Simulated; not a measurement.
Run report: C, single-point calculation (part 1 of 2)

- system: C (slab, 24 atoms in the cell)
- method: DFT LDA, scalar-relativistic, plane waves, PAW, no spin polarisation

The structure derives from a Materials Project entry. It belongs to a series of runs on one base structure; here: clean surface. Figures and captions count atoms from 1; the log counts them from 0 in places.

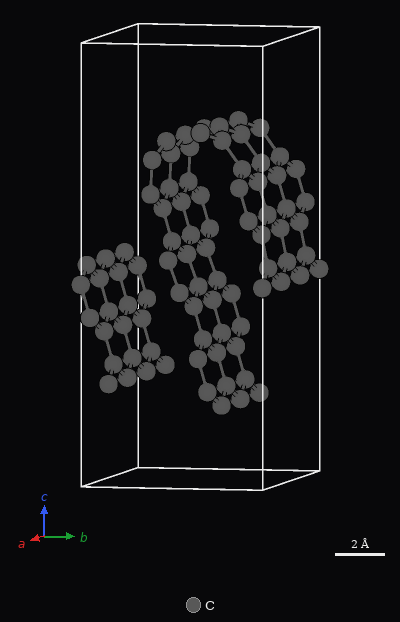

Figure 1. The structure (ball-and-stick view of the 3 × 1 repeat of the cell, with the vacuum cut short, seen slightly off an axis). Near neighbours in the crystal (not all of them lie inside the picture): C has 2 C at 1.40 to 1.42 Å; C has 3 C at 1.40 to 1.44 Å.

The input:
```yaml
crystal:
  lattice:
    - [2.45609594, 0.0, 0.0]
    - [-1.22804797, 7.4819892, 0.0]
    - [0.0, 0.0, 29.8834674239]
  atoms:
    - { symbol: C, position: [0.352872845, 0.70574569, 0.30116987] }
    - { symbol: C, position: [0.839395165, 0.67879033, 0.32392966] }
    - { symbol: C, position: [0.07978349, 0.15956698, 0.33486243] }
    - { symbol: C, position: [0.56630581, 0.13261162, 0.35762222] }
    - { symbol: C, position: [0.81246217, 0.62492434, 0.36941145] }
    - { symbol: C, position: [0.29898449, 0.59796898, 0.39217124] }
    - { symbol: C, position: [0.53937282, 0.07874564, 0.40310401] }
    - { symbol: C, position: [0.02589514, 0.05179028, 0.4258638] }
    - { symbol: C, position: [0.2720515, 0.544103, 0.43765304] }
    - { symbol: C, position: [0.75857382, 0.51714764, 0.46041282] }
    - { symbol: C, position: [0.99896215, 0.9979243, 0.4713456] }
    - { symbol: C, position: [0.488641206, 0.9772265363, 0.4942822734] }
    - { symbol: C, position: [0.7253694821, 0.450876541, 0.5047232896] }
    - { symbol: C, position: [0.208806705, 0.417805607, 0.5267562049] }
    - { symbol: C, position: [0.4693518107, 0.9385194065, 0.5406114996] }
    - { symbol: C, position: [0.9593606327, 0.9184857917, 0.5636025113] }
    - { symbol: C, position: [0.1818173795, 0.3639742167, 0.5721966609] }
    - { symbol: C, position: [0.6738401699, 0.3480716777, 0.5954172154] }
    - { symbol: C, position: [0.9322025253, 0.8640306492, 0.6090019834] }
    - { symbol: C, position: [0.4128995457, 0.8253775455, 0.6304904539] }
    - { symbol: C, position: [0.6786076194, 0.3577683971, 0.6435819556] }
    - { symbol: C, position: [0.1921622054, 0.3849016509, 0.6654376709] }
    - { symbol: C, position: [0.3552683049, 0.7099599385, 0.6691025681] }
    - { symbol: C, position: [0.8199302233, 0.6392542405, 0.6835006051] }
basis:
  ecutwfc: 600.0
  fft_grid_basis: typed
kpoints:
  mp_grid: { grid: [24, 8, 1] }
hamiltonian:
  xc: lda
  pseudopotentials: { kind: paw }
scf:
  occupations: { method: gaussian, width: 0.1 }
output:
  forces: true
  eigenvalues: true
  band_densities:
    - { e_range: [-2.0, -1.0] }
    - { e_range: [-1.0, -0.5] }
    - { e_range: [-0.5, -0.25] }
    - { e_range: [-0.25, 0.0] }
    - { e_range: [0.0, 0.25] }
    - { e_range: [0.25, 0.5] }
    - { e_range: [0.5, 1.0] }
    - { e_range: [1.0, 1.5] }
  band_residual_tolerance: 1.0e-05
  write_potential: true
  elf: true
  write_density: true
  volumetric_format: npy
efield:
  axis: 3
  dipole_correction: true
  ramp_width: 0.04
checkpoint:
  read: start.run
  write: ck
  compress: false
  write_wavefunctions: false
  write_every: 100000
```

Run as:
```bash
dft run input.yaml --threads 4 --pin off --max-ram 8847MiB --backend cpu --events-out ev --progress --plain --runs-dir out
```

What the program printed:
```
Engine: dft, aarch64-unknown-linux-gnu
Pseudopotentials: kind: paw
Pseudopotential: C, paw, valence charge 4, recommended cutoff 420 eV (normal), C.paw
Functional definition: SPW92
  exchange = slater_x
  correlation = pw_c
Crystal: 24 atoms, lattice volume = 549.153 Å³
Basis set: ecut = 600 eV, 18247 PW (Γ)
Bands: 72, of which v1, the nominal top of the filled ones, is band 48 counted from 1 (47 counted from 0)
Symmetry: 1 space group operations
Space group: P1 (ITA 1), of the structure as read, at distance tolerance 8.2e-5 Å
k-points: 98 of 192 (time reversal used)
Non-local potential: C, projectors of the file, l = 0: 2, l = 1: 2, l = 2: 1
PAW form: soft (Blöchl's): semilocal exchange-correlation on the pseudo side does not see the compensation charge
PAW frozen core: C, regenerated for the run's functional, and the local potential with it (the file was generated under x = pbe(κ = 0.804, μ = 0.2195149727645171), c = pbe(β = 0.06672455060314922))
PAW one-centre angular grid: C, 110 points (default); XC on 64 Gauss nodes
Initial density: read from a saved state, or passed on in memory by an earlier SCF of this step, an earlier step, the calling program or the single point that the run made first
Initial wavefunctions: pseudopotential atomic-orbital guess
Functional: x = slater, c = lda
iter 1 solved again at ethr=5.91e-5 eV; its pass at ethr=3.10e-3 eV (dr2=5.68e-2 eV) is discarded
SCF iter   1: F=—  HF=-5817.604240 eV  |F-HF|=—  |Δ(HF+E_count)|=         —  Δρ=1.02e-3  dr2=5.76e-2  ethr=5.91e-5  p=0.058 e·Å  D=1.90e-2 V/Å  ΔV_dip=-0.57 eV  dr2_dipole=3.24e-2  V_vac-E_F(+/−)=6.30/6.86 eV  ⟨swp⟩=8.3  Hψ=68229  notcnv=0  defer=254
efield: sawtooth ramp at fractional position 0.9800 (handed on by an earlier solve), width 0.0400; the density the first Hamiltonian is built on has a dipole p = 0.058 e·Å; the dipole correction subtracts the counter field D = 1.90e-2 V/Å, which shifts the + side's vacuum level by -0.57 eV against the − side's; the planar-averaged density in the ramp window peaks in size at 5.0e-8 e/Å³
preconditioner: auto → LDOS  [metal: Δε(μ)=0.003 eV  Ē_g=14.109 eV  σ=0.100 eV  W_gap=0.02  n_scr=74 (ndim 8)  ℏωp=15.5 eV  f_vac=0.555  D(μ)=9.86/eV (n_scr^D=60)  β→1.0]
SCF iter   2: F=—  HF=-5817.602828 eV  |F-HF|=—  |Δ(HF+E_count)|=   1.41e-3  Δρ=3.57e-4  dr2=1.15e-3  ethr=5.91e-5  p=0.061 e·Å  D=2.00e-2 V/Å  ΔV_dip=-0.60 eV  dr2_dipole=2.35e-4  V_vac-E_F(+/−)=6.27/6.87 eV  ⟨swp⟩=1.3  Hψ=7882  notcnv=0  defer=331
SCF iter   3: F=—  HF=-5817.602953 eV  |F-HF|=—  |Δ(HF+E_count)|=   1.25e-4  Δρ=3.58e-4  dr2=7.55e-4  ethr=1.20e-6  p=0.061 e·Å  D=2.02e-2 V/Å  ΔV_dip=-0.60 eV  dr2_dipole=3.68e-5  V_vac-E_F(+/−)=6.26/6.87 eV  ⟨swp⟩=2.0  Hψ=10776  notcnv=0  defer=359
SCF iter   4: F=—  HF=-5817.602793 eV  |F-HF|=—  |Δ(HF+E_count)|=   1.59e-4  Δρ=7.05e-5  dr2=5.96e-5  ethr=7.86e-7  p=0.061 e·Å  D=2.01e-2 V/Å  ΔV_dip=-0.60 eV  dr2_dipole=8.15e-10  V_vac-E_F(+/−)=6.26/6.87 eV  ⟨swp⟩=2.1  Hψ=10256  notcnv=0  defer=359
SCF iter   5: F=—  HF=-5817.602899 eV  |F-HF|=—  |Δ(HF+E_count)|=   1.06e-4  Δρ=5.38e-5  dr2=3.46e-5  ethr=6.21e-8  p=0.061 e·Å  D=2.01e-2 V/Å  ΔV_dip=-0.60 eV  dr2_dipole=3.59e-6  V_vac-E_F(+/−)=6.26/6.86 eV  ⟨swp⟩=1.4  Hψ=6089  notcnv=0  defer=359
SCF iter   6: F=—  HF=-5817.602897 eV  |F-HF|=—  |Δ(HF+E_count)|=   1.63e-6  Δρ=3.77e-5  dr2=1.76e-5  ethr=3.61e-8  p=0.061 e·Å  D=2.00e-2 V/Å  ΔV_dip=-0.60 eV  dr2_dipole=2.49e-6  V_vac-E_F(+/−)=6.26/6.86 eV  ⟨swp⟩=1.1  Hψ=5777  notcnv=0  defer=359
SCF iter   7: F=—  HF=-5817.602898 eV  |F-HF|=—  |Δ(HF+E_count)|=   8.06e-7  Δρ=1.70e-5  dr2=3.02e-6  ethr=1.83e-8  p=0.061 e·Å  D=2.00e-2 V/Å  ΔV_dip=-0.60 eV  dr2_dipole=8.34e-7  V_vac-E_F(+/−)=6.27/6.86 eV  ⟨swp⟩=2.4  Hψ=7898  notcnv=0  defer=359
SCF iter   8: F=—  HF=-5817.602898 eV  |F-HF|=—  |Δ(HF+E_count)|=   1.79e-7  Δρ=6.36e-6  dr2=3.50e-7  ethr=3.15e-9  p=0.061 e·Å  D=2.00e-2 V/Å  ΔV_dip=-0.60 eV  dr2_dipole=5.59e-8  V_vac-E_F(+/−)=6.27/6.86 eV  ⟨swp⟩=2.4  Hψ=9194  notcnv=0  defer=359
SCF iter   9: F=-5817.602898 eV  HF=-5817.602898 eV  |F-HF|=1.01e-8  |Δ(HF+E_count)|=   2.13e-8  Δρ=2.79e-6  dr2=4.26e-8  ethr=1.04e-10  p=0.061 e·Å  D=2.00e-2 V/Å  ΔV_dip=-0.60 eV  dr2_dipole=4.32e-10  V_vac-E_F(+/−)=6.27/6.86 eV  ⟨swp⟩=49.7  Hψ=87718  notcnv=0
SCF 1 converged in 9 iterations: F = -5817.602898 eV  dr2 = 4.26e-8
  greatest PAW one-centre occupation: 0.689 electrons in one spin orbital (limit 2), on the C atom at site 0 (counted from 0), in its partial waves of l = 0
WARN: The output density's exchange-correlation potential varies sharply where the density is thin. Do not read a vacuum level from v_tot or v_xc, or from such a field of the output density. On a cell that repeats whose density bears no net charge and no dipole along the vacuum's axis use v_es (v_loc + v_h of the components); under efield.dipole_correction with no amplitude use v_es + v_field, which holds any external_charges[].barrier, or the levels of the report's work_function block, which leave it out; under a non-zero efield.amplitude the vacuum is tilted and has no level; on a cell that repeats and bears such a dipole with no correction it is tilted too, and efield.dipole_correction with no amplitude gives each side of its ramp a level where efield: is served; in a cell that repeats whose density bears a net charge (total_charge, or a fill off its count) it is curved and has none; of a slab under crystal.periodic whose density bears no net charge use v_es, which has a level on each side, short of where the two are joined; of another it falls or rises all the way out and has none; of a slab beside external_charges read slab_vacuum_level instead, which it has where they leave it neutral. The grid or the basis barely resolves most such structure, and the values can differ between equally converged runs; as a rule a tighter scf.convergence.dr2_threshold does not remove it. Where the density itself ripples (under the LDA too) a higher basis.ecutwfc lessens it. The files hold the spikes' plane waves up to the density's cutoff. Files: v_tot_of_output_density and the like, and their columns of v_z.tsv (output.write_potential); v_xc_of_output_density and the like, and their columns of v_comp_z.tsv (output.write_potential_components). Measured: with its Gaussian average of σ = 0.25 Å subtracted twice, the exchange-correlation potential is over 0.1 eV at 442 of the grid points where the equally averaged density (valence and model cores) is under 1e-3 e/Å³, and 0.247 eV at the most among them, at an averaged density of 2.3e-5 e/Å³. The input density's (outcome.potential() and, of a run that writes arrays, v_tot and v_xc) is over 0.1 eV, so measured, at 622 points of its own thin density, 0.248 eV at the most. See output.write_potential in the manual, Limitations
SCF converged after 9 iterations
Free energy (F): -5817.602898 eV
Harris-Foulkes:  -5817.602898 eV  (|F-HF|=1.01e-8)
Internal energy: -5817.553689 eV  (E = F + TS)
E sigma→0 (E₀):  -5817.578293 eV
Entropy (-TS):   -0.049210 eV (-2.050 meV/atom)
Fermi energy:    -1.513304 eV
Dipole field:    D = 0.019962 V/Å  (p = 0.060579 e·Å, saw-weighted, corrected)
Work function:   Φ+ = 6.2652 eV   Φ− = 6.8617 eV
Levels:          The Fermi level and band energies are counted from a zero that moves with the ramp; work functions are not
--- Per-component energies (eV) ---
  E_band       = -960.113841
  E_kinetic    = 2162.904288
  E_local      = -83703.575264  (includes V_loc(G=0)·N_el)
  E_nonlocal   = 686.237589
  E_hartree    = 40741.093805
  E_xc         = -1132.017583
  E_vxc        = -1406.729762  (∫ρ·V_xc dr)
  E_paw        = -2203.149482  (= ΣΔE_a)
  E_vpaw       = -181.181971  (= ΣTr[D̂ρ^β])
  E_aug_tail   = 0.000039  (compensation charges beyond the density's cutoff)
  E_efield     = 0.000605  (sawtooth field / dipole correction)
  E_vefield    = 0.057876  (∫n·V_field dr)
  E_ewald      = 37629.444336
  E_core_change = 1.507980  (= ΣΔE_core)
  E_smearing   = -0.049210  (= −TS)
  E_closure    = 0.000000  (closes the sum)
  Σ components = -5817.602898   (vs F -5817.602898, Δ=0.00e0)
```

The run behind this (24 atoms in its input) took 5.3 min on 4 threads of Arm Neoverse V2, with a peak memory of 4.6 GiB. The host was shared, and the program was a development build.
